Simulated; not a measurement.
# SiH₄O: nudged elastic band

SiH₄O, computed with RKS PBE0-D4/def2-SVP.

Figures and captions count atoms from 1; the log counts them from 0 in places.

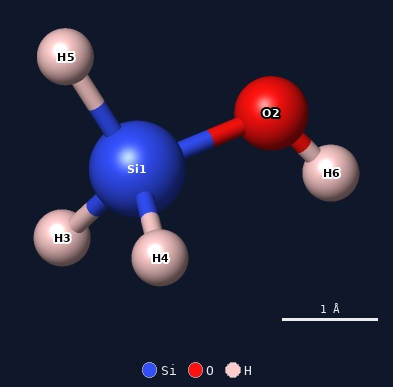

Figure 1. The starting structure (ball-and-stick view, seen at a tilt; atoms are numbered from 1 in the order of the input). Bond lengths as drawn: H–O 0.96 Å, H–Si 1.48 to 1.49 Å and O–Si 1.65 Å.

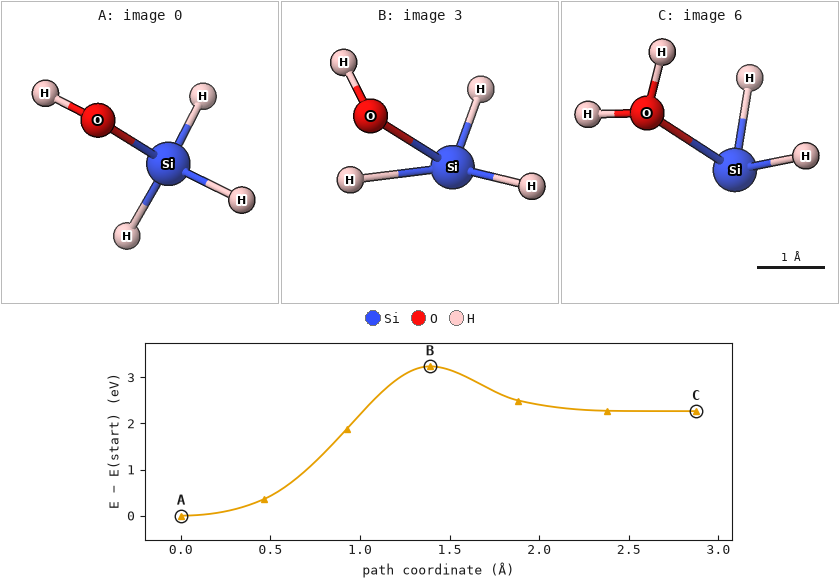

Figure 2. Images of the last band (counted from 0; ball-and-stick, seen at a tilt) above the energy along the path; the line is a cubic interpolation that uses the forces. The highest image is number 3, 3.239 eV above the start and 0.971 eV above the end (the climbing image); the end lies 2.268 eV above the start. The path is 2.87 Å long. The band converged in 10 iterations. The end points carry forces over 0.1 eV/Å, so they aren't fully relaxed minima and the barriers are approximate.

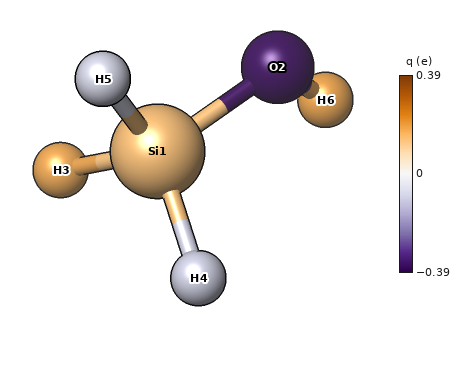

Figure 3. Mulliken charges, as the colour of each atom (ball-and-stick view, seen at a tilt; atoms are numbered from 1 in the order of the input). By element: Si +0.14, O −0.37 and H −0.09 to +0.20 e.

The input that produced these results follows, with the program's output.

Input file
```yaml
crystal:
  periodic: [false, false, false]
  atoms:
    - {symbol: Si, position_ang: [-0.385935, 0.068238, -0.052455]}
    - {symbol: O, position_ang: [1.250198, 0.225533, -0.169264]}
    - {symbol: H, position_ang: [-0.848952, -1.252029, -0.561868]}
    - {symbol: H, position_ang: [-0.852147, 0.204291, 1.355057]}
    - {symbol: H, position_ang: [-0.958367, 1.154919, -0.879033]}
    - {symbol: H, position_ang: [1.795203, -0.400953, 0.307562]}
basis:
  gaussian: {orbitals: def2-SVP}
hamiltonian: {xc: pbe0, dispersion: d4}
neb:
  images: 5
  climbing: true
  max_iterations: 40
  initial_path: idpp
  final_atoms:
    - {symbol: Si, position_ang: [-1.220344, 0.167742, -0.074509]}
    - {symbol: O, position_ang: [0.677063, -0.503383, -0.508942]}
    - {symbol: H, position_ang: [0.722262, -1.459876, -0.408262]}
    - {symbol: H, position_ang: [-0.768805, 0.351456, 1.377785]}
    - {symbol: H, position_ang: [-0.736296, 1.555669, -0.471592]}
    - {symbol: H, position_ang: [1.326121, -0.111608, 0.085520]}
```

Launched with:
```bash
dft run in.yaml --threads 2 --pin off --events-out ev --progress --plain --max-ram 4352MiB
```

Output
```
Functional definition: PBE0
  name "PBE0"
  cite "Adamo & Barone, J. Chem. Phys. 110, 6158 (1999) doi:10.1063/1.478522"
  cite "Perdew, Burke & Ernzerhof, Phys. Rev. Lett. 77, 3865 (1996) doi:10.1103/PhysRevLett.77.3865"
  parent pbe
  parameter a = 0.25
  parameter kappa = 0.804
  parameter beta = 0.06672455060314922
  exchange = (1 - a)*pbe_x(kappa = kappa, mu = beta*pi^2/3) + a*exact_x
  correlation = pbe_c(beta = beta)
533 factors; integrals over basis functions are off by at most 4.1e-4 eV
mean field evaluation 1: about -9977.3989 eV, gradient 4.4e1 eV
mean field evaluation 2: about -9972.0325 eV, gradient 6.9e1 eV
mean field evaluation 4: about -9980.6772 eV, gradient 6.2e-1 eV
mean field evaluation 8: about -9980.6787 eV, gradient 2.0e-3 eV
mean field -9980.67872823 eV, -366.7831781153 hartree, gradient 4.9e-5 eV, S^2 0.000000; 0 other end points of the search recorded, 0 dependent functions left out
the calculation of the forces begins
reference -9980.67874947 eV, -366.7831788959 hartree; 13, 13 occupied and 39, 39 virtual orbitals, 533 factors
535 factors; integrals over basis functions are off by at most 1.1e-3 eV
mean field evaluation 16: about -9978.4063 eV, gradient 4.9e-1 eV
mean field -9978.40620244 eV, -366.6996643330 hartree, gradient 2.3e-5 eV, S^2 0.000000; 0 other end points of the search recorded, 0 dependent functions left out
[... from here on the field's lines of each further geometry are left out, up to the last ...]
WARN: NEB end point (image 0): max|allowed force component| = 4.866e-1 eV/Å (the criterion of neb.relax_end_points is 1.000e-2). That is over neb.f_tol: it is no minimum, so the barrier can be far off. Relax it first
WARN: NEB end point (image 6): max|allowed force component| = 1.802e-1 eV/Å (the criterion of neb.relax_end_points is 1.000e-2). That is over neb.f_tol: it is no minimum, so the barrier can be far off. Relax it first
NEB iter   1: max|band force component| = 5.123e0 eV/Å  barrier→ = 4.4665 eV  barrier← = 2.1986 eV  Δτ_max = 0.2000 Å  (156 SCF iters)
NEB iter   2: max|band force component| = 3.256e0 eV/Å  barrier→ = 3.3031 eV  barrier← = 1.0353 eV  Δτ_max = 0.2000 Å  (126 SCF iters)
NEB iter   3: max|band force component| = 1.282e1 eV/Å  barrier→ = 3.2556 eV  barrier← = 0.9878 eV  Δτ_max = 0.0990 Å  (125 SCF iters)
NEB iter   4: max|band force component| = 1.629e0 eV/Å  barrier→ = 3.1581 eV  barrier← = 0.8902 eV  Δτ_max = 0.0897 Å  (117 SCF iters)
NEB iter   5: max|band force component| = 6.299e-1 eV/Å  barrier→ = 3.2135 eV  barrier← = 0.9457 eV  Δτ_max = 0.1289 Å  (108 SCF iters)
NEB iter   6: max|band force component| = 9.158e-1 eV/Å  barrier→ = 3.2480 eV  barrier← = 0.9801 eV  Δτ_max = 0.0660 Å  (123 SCF iters)
NEB iter   7: max|band force component| = 3.884e-1 eV/Å  barrier→ = 3.2366 eV  barrier← = 0.9688 eV  CI = image 3  Δτ_max = 0.0355 Å  (109 SCF iters)
NEB iter   8: max|band force component| = 1.750e-1 eV/Å  barrier→ = 3.2401 eV  barrier← = 0.9722 eV  CI = image 3  Δτ_max = 0.0084 Å  (111 SCF iters)
NEB iter   9: max|band force component| = 7.345e-2 eV/Å  barrier→ = 3.2392 eV  barrier← = 0.9713 eV  CI = image 3  Δτ_max = 0.0131 Å  (108 SCF iters)
the calculation of the forces begins
reference -9978.40321386 eV, -366.6995545048 hartree; 13, 13 occupied and 39, 39 virtual orbitals, 536 factors
these checks for a lower state are left out or cut short: stability, starts, cluster_reference, orbital_swaps, neighbouring_geometries, increment
536 factors; integrals over basis functions are off by at most 1.2e-3 eV
mean field evaluation 640: about -9977.9743 eV, gradient 1.2e1 eV
mean field -9978.40576984 eV, -366.6996484351 hartree, gradient 7.0e-6 eV, S^2 0.000000; 0 other end points of the search recorded, 0 dependent functions left out
the calculation of the forces begins
reference -9978.40579151 eV, -366.6996492315 hartree; 13, 13 occupied and 39, 39 virtual orbitals, 536 factors
NEB iter  10: max|band force component| = 2.536e-2 eV/Å  barrier→ = 3.2386 eV  barrier← = 0.9708 eV  CI = image 3  Δτ_max = 0.0000 Å  (829 SCF iters)
Total energy: -9977.49313378 eV, -366.6661096788 hartree
Atom 0 at    -0.790985     0.193728     0.014047 Å, force     0.012722    -0.018863    -0.003367 eV/Å
Atom 1 at     0.959996    -0.401647    -0.484066 Å, force     0.006957     0.020272    -0.019809 eV/Å
Atom 2 at    -0.095809    -1.129470    -0.603983 Å, force    -0.009967    -0.006650     0.005487 eV/Å
Atom 3 at    -0.630729     0.546998     1.470164 Å, force     0.001168     0.005574    -0.003113 eV/Å
Atom 4 at    -0.903169     1.524664    -0.672520 Å, force     0.002603     0.002361     0.006938 eV/Å
Atom 5 at     1.460695    -0.734273     0.276358 Å, force    -0.013483    -0.002694     0.013864 eV/Å
Dipole moment:     0.199976    -0.143017     0.241755 e Å
```

The last band as extended XYZ (Å, eV, eV/Å)
```
6
Properties=species:S:1:pos:R:3:forces:R:3 image=0 energy=-9980.73173
Si   -0.3859    0.0682   -0.0525   -0.3103  -0.0168   0.0118
O     1.2502    0.2255   -0.1693    0.4866   0.1602  -0.1208
H    -0.8490   -1.2520   -0.5619   -0.0903  -0.1371  -0.0521
H    -0.8521    0.2043    1.3551   -0.0907   0.0135   0.1460
H    -0.9584    1.1549   -0.8790   -0.0942   0.0877  -0.0666
H     1.7952   -0.4010    0.3076    0.0988  -0.1075   0.0818
6
Properties=species:S:1:pos:R:3:forces:R:3 image=1 energy=-9980.37386
Si   -0.4201    0.1300   -0.0423    0.6340  -0.0067  -0.0665
O     1.2267    0.0584   -0.3056    0.4934   0.7865   0.4004
H    -0.6224   -1.2506   -0.5599   -1.3325  -0.1037   0.1383
H    -0.7611    0.3832    1.4038   -0.1013  -0.3109  -0.1395
H    -1.0146    1.2983   -0.7687    0.0435  -0.3626  -0.1746
H     1.5916   -0.6194    0.2727    0.2629  -0.0026  -0.1582
6
Properties=species:S:1:pos:R:3:forces:R:3 image=2 energy=-9978.84879
Si   -0.5683    0.1556   -0.0165    2.1851  -0.1389  -0.2666
O     1.0914   -0.1826   -0.4242    1.0941   1.8152   0.5074
H    -0.3646   -1.2099   -0.5864   -2.9012  -0.6888   0.0935
H    -0.6866    0.4928    1.4504   -0.3237  -0.4062  -0.1331
H    -0.9750    1.4314   -0.7065   -0.2213  -0.5420  -0.1918
H     1.5031   -0.6872    0.2832    0.1670  -0.0393  -0.0094
6
Properties=species:S:1:pos:R:3:forces:R:3 image=3 energy=-9977.49311
Si   -0.7910    0.1937    0.0140    0.0127  -0.0189  -0.0034
O     0.9600   -0.4016   -0.4841    0.0070   0.0203  -0.0198
H    -0.0958   -1.1295   -0.6040   -0.0100  -0.0066   0.0055
H    -0.6307    0.5470    1.4702    0.0012   0.0056  -0.0031
H    -0.9032    1.5247   -0.6725    0.0026   0.0024   0.0069
H     1.4607   -0.7343    0.2764   -0.0135  -0.0027   0.0139
6
Properties=species:S:1:pos:R:3:forces:R:3 image=4 energy=-9978.23369
Si   -1.0299    0.2818    0.0491   -0.5057   0.1034   0.0749
O     0.8119   -0.5056   -0.4873   -0.2765  -0.1520  -0.0088
H     0.1991   -1.2478   -0.6799    0.6509  -0.2671  -0.1357
H    -0.5672    0.6259    1.4611    0.1274   0.1611  -0.0244
H    -0.7787    1.6274   -0.6042    0.1279   0.1245   0.1340
H     1.3648   -0.7817    0.2613   -0.1239   0.0302  -0.0399
6
Properties=species:S:1:pos:R:3:forces:R:3 image=5 energy=-9978.45613
Si   -1.1461    0.3871    0.0275   -0.0252   0.0125   0.0028
O     0.6173   -0.5862   -0.4746   -0.0336  -0.0168  -0.0065
H     0.3888   -1.4989   -0.6909    0.0428  -0.0366  -0.0009
H    -0.5450    0.6266    1.4231    0.0065  -0.0028  -0.0045
H    -0.5780    1.6918   -0.5296    0.0249   0.0089   0.0154
H     1.2629   -0.6204    0.2444   -0.0154   0.0349  -0.0063
6
Properties=species:S:1:pos:R:3:forces:R:3 image=6 energy=-9978.46387
Si   -1.1448    0.4592   -0.0392   -0.1802  -0.0570  -0.1133
O     0.5191   -0.6513   -0.5264   -0.1161   0.1613  -0.1183
H     0.3337   -1.5904   -0.4228    0.0332  -0.1666   0.0423
H    -0.6192    0.5238    1.3983    0.0615   0.0000   0.1323
H    -0.3502    1.6892   -0.4567    0.0526   0.1086  -0.0314
H     1.2613   -0.4305    0.0469    0.1490  -0.0462   0.0885
```

Key numbers

| quantity | value |
| --- | --- |
| outcome | converged |
| highest image above the start | 3.239 eV |
| highest image above the end | 0.971 eV |
| dipole moment (one image of the band) | 1.66 D |
| hardware | 2 threads of Arm Neoverse V1, 23 GiB of memory available, shared host |
| wall time | 44 s (CPU time 80 s) |
| peak memory | 0.32 GiB |
